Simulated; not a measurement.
CaH2O2 (model structure): Im polarisability per area against photon energy.

Computed with an electronic-structure code: DFT, PBE, plane-wave PAW, default files, scalar-relativistic, independent-particle optical response without local fields. Run with response mesh 12×12×1, line width 0.05 eV, scissors 1.5 eV, cutoff 420 eV, fixed occupations, geometry relaxed. Values taken over the cell's volume include its vacuum. Excitons and phonon-assisted transitions are missing, and so are local fields.

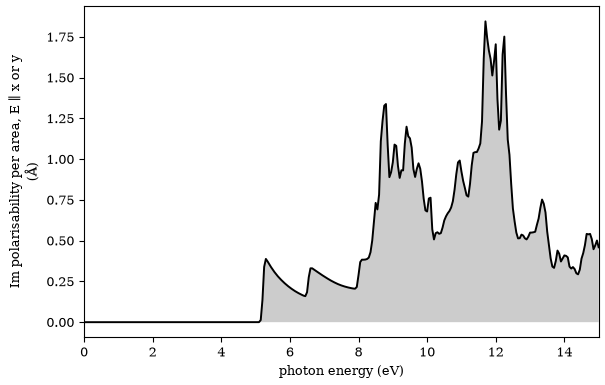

Im polarisability per area, E ∥ x or y, plotted against photon energy.

Question: Read off the main features.

Distinct peaks of the Im polarisability per area, E ∥ x or y stand at 8.80, 9.40, 11.70, 12.25 and 13.35 eV; the one at 11.7 eV is strongest. It passes 3 % of its top at 5.2 eV. Light drives vertical transitions, so the absorption sets in only above the least direct gap, 5.22 eV, apart from the broadening.

Measured cost: 14 s on 4 threads of Intel Xeon Platinum 8375C at 2.90GHz (Ice Lake), shared host (SCF and optical response, PBE, CaH2O2, 5 atoms, k-mesh 8×8×1, cutoff 420 eV, dense mesh 12×12×1).

[Hosts, paths, dates, database ids (printed as entryN), source tags and the programs' standing remarks are cut or masked in the printed files.]
